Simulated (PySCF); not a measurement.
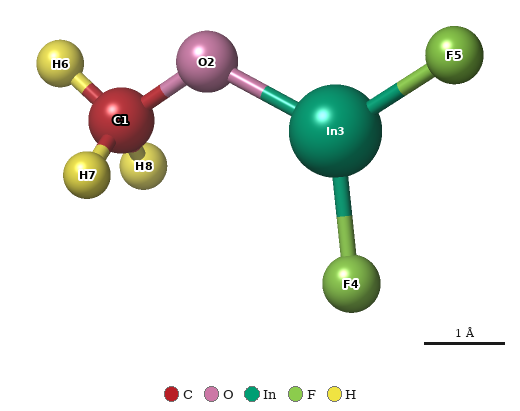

The structure as given in the input (ball-and-stick view, seen at a tilt; atoms are numbered from 1 in the order of the input). Sticks mark near contacts. Bond lengths as drawn: C–H 1.09 to 1.10 Å, C–O 1.41 Å, F–In 1.92 to 1.94 Å and In–O 1.95 Å.

Energy and gradient calculation of CH3F2InO

System: CH3F2InO, SMILES C[O][In]([F])[F].
Method: wB97X/STO-3G, RKS (PySCF 2.14.0).

The geometry comes from this level: PBE0-D4/def2-TZVP. Figures and captions count atoms from 1; the log counts them from 0 in places.

Input (job.py):
```python
from pyscf import gto, dft

molecule = gto.Mole()
molecule.atom = 'mol.xyz'
molecule.max_memory = 1860
molecule.spin = 0
molecule.verbose = 4
molecule.basis = 'sto-3g'
molecule.build()

myscf = dft.RKS(molecule, xc='wb97x')
myscf.grids.level = 5
myscf.conv_tol = 1e-10
myscf.kernel()
if not myscf.converged:
    myscf = myscf.newton().run(myscf.mo_coeff, myscf.mo_occ)

e_final = myscf.e_tot
print('E(%s) = %.9f' % ('WB97X', e_final))
grad = myscf.nuc_grad_method().kernel()
myscf.analyze()
```

File mol.xyz:
```
8
CH3F2InO
C     -0.370900    -0.710900     1.103600
O      0.381300     0.418500     0.704400
In     0.524700     0.940200    -1.172900
F     -0.354700    -0.064400    -2.575300
F      1.533100     2.465400    -1.771400
H     -0.291200    -0.781900     2.191900
H      0.009800    -1.643900     0.673800
H     -1.432100    -0.622900     0.845900
```

Launch command:
```bash
OMP_NUM_THREADS=1 python job.py
```

Output:
```
PySCF version 2.14.0

[INPUT] num. atoms = 8
[INPUT] num. electrons = 84
[INPUT] charge = 0
[INPUT] spin (= nelec alpha-beta = 2S) = 0
[INPUT] symmetry False subgroup None
[INPUT] Mole.unit = angstrom
[INPUT] Symbol           X                Y                Z      unit          X                Y                Z       unit  Magmom
[INPUT]  1 C     -0.370900000000  -0.710900000000   1.103600000000 AA   -0.700899419601  -1.343406301953   2.085501751070 Bohr   0.0
[INPUT]  2 O      0.381300000000   0.418500000000   0.704400000000 AA    0.720552571297   0.790850383130   1.331123082144 Bohr   0.0
[INPUT]  3 In     0.524700000000   0.940200000000  -1.172900000000 AA    0.991539297559   1.776720502316  -2.216459771502 Bohr   0.0
[INPUT]  4 F     -0.354700000000  -0.064400000000  -2.575300000000 AA   -0.670285856383  -0.121698362422  -4.866611688592 Bohr   0.0
[INPUT]  5 F      1.533100000000   2.465400000000  -1.771400000000 AA    2.897139121571   4.658930787503  -3.347460857055 Bohr   0.0
[INPUT]  6 H     -0.291200000000  -0.781900000000   2.191900000000 AA   -0.550288247473  -1.477576856797   4.142090692434 Bohr   0.0
[INPUT]  7 H      0.009800000000  -1.643900000000   0.673800000000 AA    0.018519316021  -3.106520776173   1.273297462732 Bohr   0.0
[INPUT]  8 H     -1.432100000000  -0.622900000000   0.845900000000 AA   -2.706276782990  -1.177110402992   1.598519328770 Bohr   0.0

nuclear repulsion = 512.892907800714
number of shells = 26
number of NR pGTOs = 150
number of NR cGTOs = 50
basis = sto-3g
ecp = {}

******** <class 'pyscf.dft.rks.RKS'> ********
method = RKS
initial guess = minao
damping factor = 0
level_shift factor = 0
DIIS = <class 'pyscf.scf.diis.CDIIS'>
diis_start_cycle = 1
diis_space = 8
diis_damp = 0
SCF conv_tol = 1e-10
SCF conv_tol_grad = None
SCF max_cycles = 50
direct_scf = True
direct_scf_tol = 1e-13
XC library pyscf.dft.libxc version 7.0.0
    S. Lehtola, C. Steigemann, M. J.T. Oliveira, and M. A.L. Marques.,  SoftwareX 7, 1–5 (2018)
XC functionals = wb97x
radial grids:
    Treutler-Ahlrichs [JCP 102, 346 (1995); DOI:10.1063/1.469408] (M4) radial grids

becke partition: Becke, JCP 88, 2547 (1988); DOI:10.1063/1.454033
pruning grids: <function nwchem_prune>
grids dens level: 5
symmetrized grids: False
atomic radii adjust function: <function treutler_atomic_radii_adjust>
small_rho_cutoff = 0
Set gradient conv threshold to 1e-05
Initial guess from minao.
tot grids = 291664
init E= -5980.342142216
  HOMO = -0.567997615988253  LUMO = -0.441417861454034  gap/eV = 3.44441
cycle= 1 E= -5995.21270768975  delta_E= -14.9  |g|= 0.604  |ddm|=  3.5
  HOMO = -0.0842864201331929  LUMO = 0.235347871972583  gap/eV = 8.69769
cycle= 2 E= -5995.35280371278  delta_E= -0.14  |g|= 0.335  |ddm|=  1.5
  HOMO = -0.198622892026077  LUMO = 0.213816530356043  gap/eV = 11.22305
cycle= 3 E= -5995.39235818792  delta_E= -0.0396  |g|= 0.0621  |ddm|= 0.545
  HOMO = -0.206721577212723  LUMO = 0.202250540587158  gap/eV = 11.12870
cycle= 4 E= -5995.39387912048  delta_E= -0.00152  |g|= 0.0256  |ddm|= 0.131
  HOMO = -0.209953609056299  LUMO = 0.200205926800171  gap/eV = 11.16101
cycle= 5 E= -5995.39416910576  delta_E= -0.00029  |g|= 0.00633  |ddm|= 0.051
  HOMO = -0.210854121435589  LUMO = 0.199748962190604  gap/eV = 11.17308
cycle= 6 E= -5995.39420108518  delta_E= -3.2e-05  |g|= 0.000964  |ddm|= 0.0202
  HOMO = -0.210887359334402  LUMO = 0.199755555031538  gap/eV = 11.17416
cycle= 7 E= -5995.39420265742  delta_E= -1.57e-06  |g|= 0.000329  |ddm|= 0.00504
  HOMO = -0.210938474949819  LUMO = 0.199765850630964  gap/eV = 11.17583
cycle= 8 E= -5995.39420282911  delta_E= -1.72e-07  |g|= 0.000116  |ddm|= 0.00173
  HOMO = -0.210927742867947  LUMO = 0.199764045889291  gap/eV = 11.17549
cycle= 9 E= -5995.39420285047  delta_E= -2.14e-08  |g|= 2.37e-05  |ddm|= 0.000724
  HOMO = -0.210925588521513  LUMO = 0.199763059286672  gap/eV = 11.17541
cycle= 10 E= -5995.39420285127  delta_E= -8.02e-10  |g|= 5.54e-06  |ddm|= 0.000133
  HOMO = -0.210924646533844  LUMO = 0.199763340056354  gap/eV = 11.17539
cycle= 11 E= -5995.3942028513  delta_E= -3.46e-11  |g|= 2.53e-06  |ddm|= 2.86e-05
  HOMO = -0.210924923903649  LUMO = 0.199763331736801  gap/eV = 11.17540
```

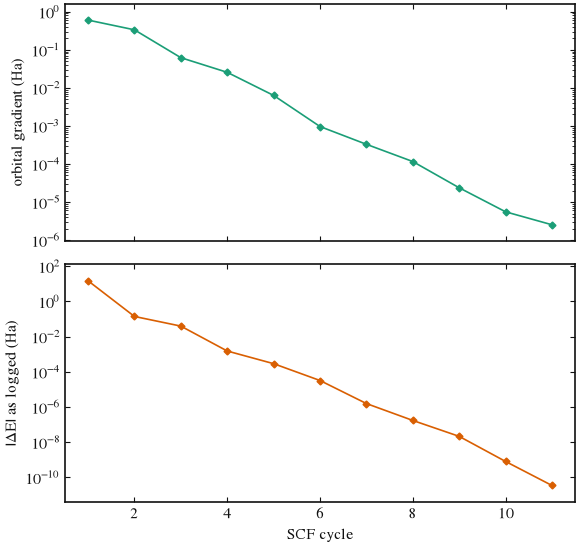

Convergence of the self-consistent field: orbital gradient and size of the energy change against the SCF cycle. The residual falls at every step.

```
Extra cycle  E= -5995.39420285131  delta_E= -9.09e-12  |g|= 1.99e-06  |ddm|= 8.13e-06
converged SCF energy = -5995.39420285131
E(WB97X) = -5995.394202851

******** <class 'pyscf.grad.rks.Gradients'> for <class 'pyscf.dft.rks.RKS'> ********
unit = Eh/Bohr
grid_response = False
--------------- RKS gradients ---------------
         x                y                z
0 C     0.0001168128    -0.0012113655     0.0076965970
1 O    -0.0214609083    -0.0358807674     0.0326716402
2 In     0.0038851121     0.0058177496    -0.0015835591
3 F    -0.0119723611    -0.0137975096    -0.0185986576
4 F     0.0134667225     0.0205689682    -0.0095810035
5 H     0.0023373551     0.0054872967    -0.0130249255
6 H    -0.0000547472     0.0142792867     0.0020159047
7 H     0.0136200937     0.0045615699     0.0003507370
----------------------------------------------
**** SCF Summaries ****
Total Energy =                       -5995.394202851312002
Nuclear Repulsion Energy =             512.892907800713601
One-electron Energy =                -9327.079012356938620
Two-electron Energy =                 2818.791901704913471
Two-electron Coulomb Energy =         3012.082178863301579
DFT Exchange-Correlation Energy =     -193.290277158388022
HOMO-LUMO gap [eV] =                    11.175396658112746
**** MO energy ****
MO #1   energy= -976.230112486073  occ= 2
MO #2   energy= -141.711814461838  occ= 2
MO #3   energy= -134.567149007062  occ= 2
MO #4   energy= -134.565065254267  occ= 2
MO #5   energy= -134.564839518589  occ= 2
MO #6   energy= -25.8069655234106  occ= 2
MO #7   energy= -24.2924970152789  occ= 2
MO #8   energy= -24.2799373566495  occ= 2
MO #9   energy= -23.171334267462   occ= 2
MO #10  energy= -23.1631558703767  occ= 2
MO #11  energy= -23.1630699013174  occ= 2
MO #12  energy= -18.8566259606335  occ= 2
MO #13  energy= -15.5438135109352  occ= 2
MO #14  energy= -15.5415549442923  occ= 2
MO #15  energy= -15.5412791036363  occ= 2
MO #16  energy= -15.5358185518598  occ= 2
MO #17  energy= -15.5357959757047  occ= 2
MO #18  energy= -10.1165694288386  occ= 2
MO #19  energy= -3.67473807152387  occ= 2
MO #20  energy= -2.63113553130611  occ= 2
MO #21  energy= -2.61903375301486  occ= 2
MO #22  energy= -2.61829138297088  occ= 2
MO #23  energy= -1.09552007382917  occ= 2
MO #24  energy= -1.08515462681501  occ= 2
MO #25  energy= -1.0155307465134   occ= 2
MO #26  energy= -0.736800134029545 occ= 2
MO #27  energy= -0.508567077577673 occ= 2
MO #28  energy= -0.499039334494522 occ= 2
MO #29  energy= -0.451978007656664 occ= 2
MO #30  energy= -0.399191081532684 occ= 2
MO #31  energy= -0.39565218826993  occ= 2
MO #32  energy= -0.383557062245295 occ= 2
MO #33  energy= -0.383134162824345 occ= 2
MO #34  energy= -0.375066646209193 occ= 2
MO #35  energy= -0.339939322953653 occ= 2
MO #36  energy= -0.293055464230725 occ= 2
MO #37  energy= -0.28938824878182  occ= 2
MO #38  energy= -0.265079485084554 occ= 2
MO #39  energy= -0.239766718058715 occ= 2
MO #40  energy= -0.234657648590468 occ= 2
MO #41  energy= -0.214930463760096 occ= 2
MO #42  energy= -0.210924923903649 occ= 2
MO #43  energy= 0.199763331736801  occ= 0
MO #44  energy= 0.206536858656394  occ= 0
MO #45  energy= 0.394200269597831  occ= 0
MO #46  energy= 0.420281443630567  occ= 0
MO #47  energy= 0.542335979371469  occ= 0
MO #48  energy= 0.575919846015469  occ= 0
MO #49  energy= 0.582805260736344  occ= 0
MO #50  energy= 0.613564012261599  occ= 0
 ** Mulliken pop on meta-lowdin orthogonal AOs  **
 ** Mulliken pop  **
pop of  0 C 1s            1.99965
pop of  0 C 2s            1.03722
pop of  0 C 2px           1.01140
pop of  0 C 2py           0.95242
pop of  0 C 2pz           1.05929
pop of  1 O 1s            1.99988
pop of  1 O 2s            1.71438
pop of  1 O 2px           1.64079
pop of  1 O 2py           1.41905
pop of  1 O 2pz           1.46693
pop of  2 In 1s           2.00000
pop of  2 In 2s           1.99998
pop of  2 In 3s           1.99983
pop of  2 In 4s           1.99892
pop of  2 In 5s           0.95725
pop of  2 In 2px          2.00000
pop of  2 In 2py          2.00000
pop of  2 In 2pz          2.00000
pop of  2 In 3px          1.99996
pop of  2 In 3py          1.99996
pop of  2 In 3pz          1.99995
pop of  2 In 4px          1.99822
pop of  2 In 4py          1.99857
pop of  2 In 4pz          1.99899
pop of  2 In 5px          0.47755
pop of  2 In 5py          0.52684
pop of  2 In 5pz          0.57505
pop of  2 In 3dxy         1.99997
pop of  2 In 3dyz         1.99998
pop of  2 In 3dz^2        1.99996
pop of  2 In 3dxz         1.99999
pop of  2 In 3dx2-y2      2.00000
pop of  2 In 4dxy         1.95993
pop of  2 In 4dyz         1.97926
pop of  2 In 4dz^2        1.95855
pop of  2 In 4dxz         1.99150
pop of  2 In 4dx2-y2      1.99410
pop of  3 F 1s            1.99996
pop of  3 F 2s            1.91180
pop of  3 F 2px           1.79292
pop of  3 F 2py           1.79322
pop of  3 F 2pz           1.69407
pop of  4 F 1s            1.99996
pop of  4 F 2s            1.90899
pop of  4 F 2px           1.76274
pop of  4 F 2py           1.62170
pop of  4 F 2pz           1.88751
pop of  5 H 1s            0.96314
pop of  6 H 1s            0.97433
pop of  7 H 1s            0.97434
 ** Mulliken atomic charges  **
charge of    0C =     -0.05999
charge of    1O =     -0.24104
charge of    2In =      0.58571
charge of    3F =     -0.19197
charge of    4F =     -0.18090
charge of    5H =      0.03686
charge of    6H =      0.02567
charge of    7H =      0.02566
Dipole moment(X, Y, Z, Debye): -0.27388, -0.40192,  0.10438
```

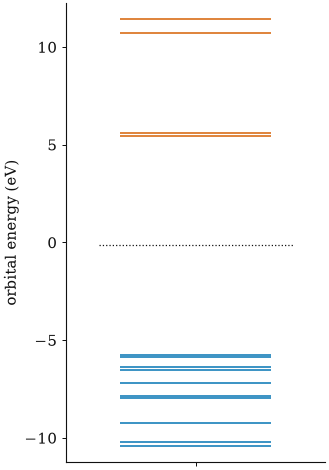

Orbital energies near the frontier; the dotted line parts filled from empty levels, and levels within 0.02 eV of each other stand side by side. Highest filled −5.74 eV, lowest empty 5.44 eV, 11.18 eV apart.

Key numbers:

- outcome: converged
- total energy: −5995.394203 hartree
- basis functions: 50
- largest force: 2.728 eV/Å
- HOMO: −5.74 eV
- LUMO: 5.44 eV
- dipole moment: 0.50 D
- hardware: 1 thread of Intel Xeon @ 2.50GHz (Skylake/Cascade Lake), 189 GiB of memory available, shared host
- wall time: 1.9 min (CPU time 67 s; the host was busy)
- peak memory: 0.52 GiB

Remarks:

Also noted for this run: no relativistic term for heavy atoms.
